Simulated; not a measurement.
# ZnS: thermal expansion from first principles

ZnS, cubic, space group F4̄3m (No. 216), with a = 5.297 Å. Computed with LDA phonons from the program in the quasi-harmonic approximation.

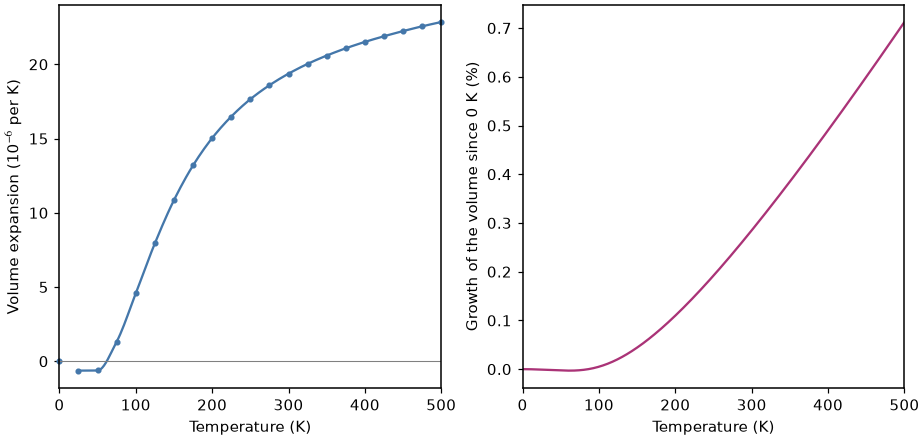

At 300 K the volume grows by 19.4 × 10⁻⁶ per kelvin, which is 6.5 × 10⁻⁶ for a length. Below about 60 K the coefficient is negative: there the crystal contracts as it warms. From 0 to 500 K the volume grows by 0.71 % in all. The quasi-harmonic approximation behind this lets the phonons depend on the volume and on nothing else, which fails near melting.

Run time: 2 min on 8 threads of Arm Neoverse V1, shared host (DFPT phonons, LDA, ZnS, 2 atoms, k-mesh 12×12×12, cutoff 420 eV, q-mesh 4×4×4).
